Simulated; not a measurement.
# NH3+ (doublet): correlated methods under varied settings at distance N1–H2 = 0.912 Å

What do other methods and options give for NH3+ (doublet) at this geometry, and how long do they take?

Method: the settings change from run to run; program: unnamed code, Gaussian basis.

14 further runs of the same task are left out: 8 that didn't finish, 6 set aside as unsound or not needed.

### 1 What is computed

The geometry derives from a PBE0/def2-TZVP stationary point (not a proven minimum). One bond is set to the value named and the two fragments are kept rigid.

4 atoms, charge 1, spin multiplicity 2.

Atoms are counted from 1 here; the program's logs count them from 0.

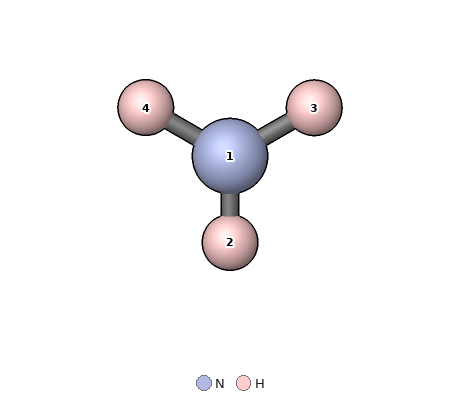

The geometry (nitrogen light blue, hydrogen pink); atoms are numbered from 1 in the order of the file.

### 2 CASSCF(7,5)/6-31G*

in.yaml

```yaml
crystal:
  periodic: [false, false, false]
  atoms:
    - {symbol: N, position_ang: [0.006635, 0.000089, 0.000000]}
    - {symbol: H, position_ang: [0.918552, 0.012340, -0.000063]}
    - {symbol: H, position_ang: [-0.517289, 0.880034, -0.002762]}
    - {symbol: H, position_ang: [-0.493462, -0.893613, 0.002832]}
basis:
  gaussian: {orbitals: "6-31G*"}
total_charge: 1
magnetization: {spin_polarized: false, initial_magnetization: 1}
correlation: {active_space: {window: {electrons: 7, orbitals: 5}}}
output: {forces: true}
```

Started as:

```console
dft run in.yaml --threads 1 --pin off --events-out ev --progress --plain --max-ram 2393MiB
```

Log:

```text
Functional definition: HF
  name "HF"
  cite "Fock, Z. Phys. 61, 126 (1930) doi:10.1007/BF01340294"
  parent pbe
  exchange = exact_x
  correlation = 0
232 factors; integrals over basis functions are off by at most 7.0e-4 eV
mean field evaluation 1: about -1518.3631 eV, gradient 2.9e1 eV
mean field evaluation 2: about -1518.3622 eV, gradient 2.9e1 eV
mean field evaluation 4: about -1519.9442 eV, gradient 1.4e0 eV
mean field evaluation 8: about -1519.9499 eV, gradient 1.0e-6 eV
mean field -1519.94986901 eV, -55.8571274272 hartree, gradient 4.8e-6 eV, S^2 0.750000; 0 other end points of the search recorded, 0 dependent functions left out
reference -1519.94986901 eV, -55.8571274272 hartree; 5, 4 occupied and 16, 17 virtual orbitals, 232 factors
state -1520.50011118 eV, -55.8773484537 hartree
the calculation of the forces begins
WARN: the results are in doubt because the forces break the atoms' symmetry
Total energy: -1520.50011118 eV, -55.8773484537 hartree
Atom 0 at     0.006635     0.000089     0.000000 Å, force    -6.749449     0.633677    -0.001820 eV/Å
Atom 1 at     0.918552     0.012340    -0.000063 Å, force     6.594087     0.057679    -0.000356 eV/Å
Atom 2 at    -0.517289     0.880034    -0.002762 Å, force     0.264692    -0.548174     0.001722 eV/Å
Atom 3 at    -0.493462    -0.893613     0.002832 Å, force    -0.109330    -0.143182     0.000455 eV/Å
Dipole moment:    -0.034375     0.014881    -0.000046 e Å
In doubt: the forces break the atoms' symmetry
```

Wall time 0.21 s (1 thread of Arm Neoverse V1, shared host).

From the report: 50 determinants; active occupations 2.00, 2.00, 1.98, 1.00, 0.02. The program marks this result as in doubt; its last lines say why.

### 3 MP2 on ROHF/STO-3G

in.yaml, as its differences from that of step 2:

```diff
@@ -8,6 +8,5 @@
 basis:
-  gaussian: {orbitals: "6-31G*"}
+  gaussian: {orbitals: STO-3G}
 total_charge: 1
 magnetization: {spin_polarized: false, initial_magnetization: 1}
-correlation: {active_space: {window: {electrons: 7, orbitals: 5}}}
-output: {forces: true}
+correlation: {method: mp2, electrons: all}
```

The command is unchanged.

Log:

```text
Functional definition: HF
  name "HF"
  cite "Fock, Z. Phys. 61, 126 (1930) doi:10.1007/BF01340294"
  parent pbe
  exchange = exact_x
  correlation = 0
100 factors; integrals over basis functions are off by at most 8.4e-6 eV
mean field evaluation 1: about -1501.2754 eV, gradient 6.6e0 eV
mean field evaluation 2: about -1501.2842 eV, gradient 6.7e0 eV
mean field evaluation 4: about -1501.4013 eV, gradient 6.5e-2 eV
mean field evaluation 8: about -1501.4012 eV, gradient 8.8e-6 eV
mean field -1501.40120321 eV, -55.1754765316 hartree, gradient 8.8e-6 eV, S^2 0.750000; 0 other end points of the search recorded, 0 dependent functions left out
mean field evaluation 16: about -1501.5058 eV, gradient 5.5e-3 eV
reference -1501.40120321 eV, -55.1754765316 hartree; 5, 4 occupied and 3, 4 virtual orbitals, 100 factors
second order -1.02550281 eV of doubles, -0.05176227 eV of singles
Total energy: -1502.47846829 eV, -55.2150652931 hartree
```

It took 0.06 s on 1 thread of Arm Neoverse V1, shared host.

### 4 CCSDT on UHF/6-31G*

in.yaml, as its differences from that of step 3:

```diff
@@ -8,5 +8,6 @@
 basis:
-  gaussian: {orbitals: STO-3G}
+  gaussian: {orbitals: "6-31G*"}
 total_charge: 1
-magnetization: {spin_polarized: false, initial_magnetization: 1}
-correlation: {method: mp2, electrons: all}
+magnetization: {spin_polarized: true, initial_magnetization: 1}
+correlation: {method: ccsdt, electrons: outside_noble_gas}
+output: {forces: true}
```

Same command.

Log, shortened:

```text
Functional definition: HF
  name "HF"
  cite "Fock, Z. Phys. 61, 126 (1930) doi:10.1007/BF01340294"
  parent pbe
[...]
378 factors; integrals over basis functions are off by at most 1.8e-7 eV
[...]
mean field -1520.08264051 eV, -55.8620066898 hartree, gradient 2.8e-6 eV, S^2 0.759622; 1 other end points of the search recorded, 0 dependent functions left out
1 core orbitals not correlated: weight in the atoms' cores, before any rotation towards them, 1.000 or more for the frozen orbitals, at most 0.000 for the correlated occupied ones
reference -1520.08264051 eV, -55.8620066898 hartree; 4, 3 occupied and 16, 17 virtual orbitals, 378 factors
second order -3.49397908 eV of doubles, -0.00000000 eV of singles
cycle   1  -3.88032865 eV  change   -3.9e-1 eV  update   3.6e-2
[...]
cycle  13  -4.06794507 eV  change    3.1e-7 eV  update   9.4e-8
[...]
Total energy: -1524.15058558 eV, -56.0115009137 hartree
Atom 0 at     0.006635     0.000089     0.000000 Å, force    -7.114301    -0.095573     0.000490 eV/Å
Atom 1 at     0.918552     0.012340    -0.000063 Å, force     7.418643     0.099662    -0.000511 eV/Å
Atom 2 at    -0.517289     0.880034    -0.002762 Å, force    -0.154637     0.181555    -0.000569 eV/Å
Atom 3 at    -0.493462    -0.893613     0.002832 Å, force    -0.149704    -0.185643     0.000590 eV/Å
Dipole moment:    -0.038713    -0.000520     0.000003 e Å
```

Wall time 2.6 s (1 thread of Arm Neoverse V1, shared host).

From the report: ⟨S²⟩ of the determinant 0.760 (pure doublet: 0.75); correlation -4.0679 eV; T1 0.006; largest double amplitude 0.04.

### 5 CCSD(T) on UHF/6-31G

in.yaml, as its differences from that of step 4:

```diff
@@ -8,6 +8,6 @@
 basis:
-  gaussian: {orbitals: "6-31G*"}
+  gaussian: {orbitals: 6-31G}
 total_charge: 1
 magnetization: {spin_polarized: true, initial_magnetization: 1}
-correlation: {method: ccsdt, electrons: outside_noble_gas}
-output: {forces: true}
+correlation: {method: ccsd_t, electrons: outside_noble_gas}
+accuracy: high
```

The command is unchanged.

Log, shortened:

```text
Functional definition: HF
  name "HF"
  cite "Fock, Z. Phys. 61, 126 (1930) doi:10.1007/BF01340294"
  parent pbe
[...]
348 factors; integrals over basis functions are off by at most 9.5e-9 eV
[...]
mean field -1519.71991290 eV, -55.8486766958 hartree, gradient 2.6e-8 eV, S^2 0.758673; 0 other end points of the search recorded, 0 dependent functions left out
1 core orbitals not correlated: weight in the atoms' cores, before any rotation towards them, 1.000 or more for the frozen orbitals, at most 0.000 for the correlated occupied ones
reference -1519.71991290 eV, -55.8486766958 hartree; 4, 3 occupied and 10, 11 virtual orbitals, 348 factors
second order -2.27838529 eV of doubles, -0.00000000 eV of singles
cycle   1  -2.56831651 eV  change   -2.9e-1 eV  update   3.3e-2
[...]
cycle  18  -2.71013473 eV  change   2.6e-10 eV  update  1.2e-10
perturbative correction -0.02062780 eV, -0.0007580577 hartree
Total energy: -1522.45067543 eV, -55.9490303680 hartree
```

Wall time 0.33 s (1 thread of Arm Neoverse V1, shared host).

From the report: ⟨S²⟩ of the determinant 0.759 (pure doublet: 0.75); correlation -2.7308 eV; T1 0.006; largest double amplitude 0.04.

### 6 CASSCF(5,7)/cc-pVDZ

in.yaml, as its differences from that of step 5:

```diff
@@ -8,6 +8,5 @@
 basis:
-  gaussian: {orbitals: 6-31G}
+  gaussian: {orbitals: cc-pVDZ}
 total_charge: 1
-magnetization: {spin_polarized: true, initial_magnetization: 1}
-correlation: {method: ccsd_t, electrons: outside_noble_gas}
-accuracy: high
+magnetization: {spin_polarized: false, initial_magnetization: 1}
+correlation: {active_space: {window: {electrons: 5, orbitals: 7}}}
```

Launched as before.

Log:

```text
Functional definition: HF
  name "HF"
  cite "Fock, Z. Phys. 61, 126 (1930) doi:10.1007/BF01340294"
  parent pbe
  exchange = exact_x
  correlation = 0
264 factors; integrals over basis functions are off by at most 1.4e-3 eV
mean field evaluation 1: about -1518.5861 eV, gradient 2.9e1 eV
mean field evaluation 2: about -1518.5844 eV, gradient 2.9e1 eV
mean field evaluation 4: about -1520.2510 eV, gradient 1.5e0 eV
mean field evaluation 8: about -1520.2582 eV, gradient 6.3e-5 eV
mean field -1520.25818509 eV, -55.8684578342 hartree, gradient 9.5e-7 eV, S^2 0.750000; 0 other end points of the search recorded, 0 dependent functions left out
reference -1520.25818509 eV, -55.8684578342 hartree; 5, 4 occupied and 24, 25 virtual orbitals, 264 factors
state -1521.88282465 eV, -55.9281622367 hartree
Total energy: -1521.88282465 eV, -55.9281622367 hartree
```

Wall time 8.5 s (1 thread of Arm Neoverse V1, shared host).

From the report: 735 determinants; active occupations 1.98, 1.98, 1.00, 0.02, 0.02, 0.00, 0.00.

### 7 The runs in one table

Where basis and cores are those of an earlier FCI/6-31G run (-1522.4580 eV), and the state is the same kind, the miss against it is given. † marks a result that the program doubts.

```tsv
level	correlated	functions	energy (eV)	from FCI (meV)	time
CASSCF(7,5)/6-31G* †		21	-1520.5001		0.21 s
MP2 on ROHF/STO-3G	all	8	-1502.4785		0.06 s
CCSDT on UHF/6-31G*	outside noble gas	21	-1524.1506		2.6 s
CCSD(T) on UHF/6-31G	outside noble gas	15	-1522.4507	7.3	0.33 s
CASSCF(5,7)/cc-pVDZ		29	-1521.8828		8.5 s
```

### 8 What came out

```
quantity                       value
    runs                           5
quickest  MP2 on ROHF/STO-3G, 0.06 s
 slowest  CASSCF(5,7)/cc-pVDZ, 8.5 s
```

**Reading.** Total energies in different bases, with other cores or another treatment of relativity can't be set against each other. CASSCF(5,7)/cc-pVDZ took 142 times as long as MP2 on ROHF/STO-3G; the jobs differ in more than the method.
